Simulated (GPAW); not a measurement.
# The K edge of Be with and without a core hole

Beryllium (Be) (space group P6₃/mmc, No. 194); a = 2.285 Å and c = 3.584 Å. The nearest neighbours of the Be atom in question are 12 Be at 2.23 to 2.29 Å. GPAW gave the spectrum, with revPBE and dipole transitions into the empty bands. Each line is drawn as a Gaussian of 0.9 eV full width that widens to 3.5 eV at 25 eV.

Both curves are for the same site and scaled to the same mean over the first 16 eV, so a change of the whole doesn't show. Each counts energy from its own Fermi level.

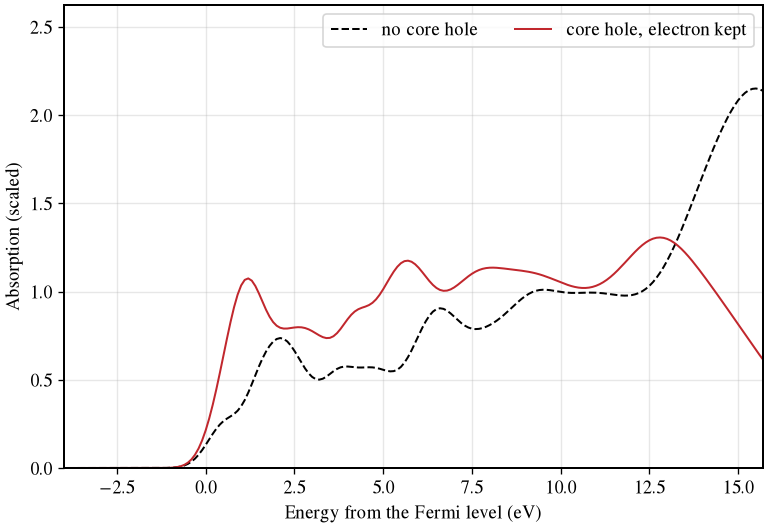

With the hole, the first 6 eV of the scaled curve hold 1.6 times the weight that they hold without it. Point by point the curves differ by up to 70 % of the greatest height. One expects this: the hole pulls the empty states of its own atom down. With holes 7.0 Å apart the shape may not be converged with the size of the cell.

Values given without a source come from calculations.

What the underlying runs cost (GPAW, revPBE, Be, cutoff 430 eV), all on 4 MPI ranks of Arm Neoverse V2, shared host:

| run | atoms | k-mesh | spectrum's k-mesh | empty bands | core hole | wall time |
| --- | --- | --- | --- | --- | --- | --- |
| SCF | 2 | 12×12×7 | – | – | – | 4 s |
| core-level spectrum | 2 | 17×17×10 | 15×15×9 | 13 | – | 21 s |
| core-level spectrum | 32 | 5×5×5 | 6×6×6 | 157 | XCH | 15 min |
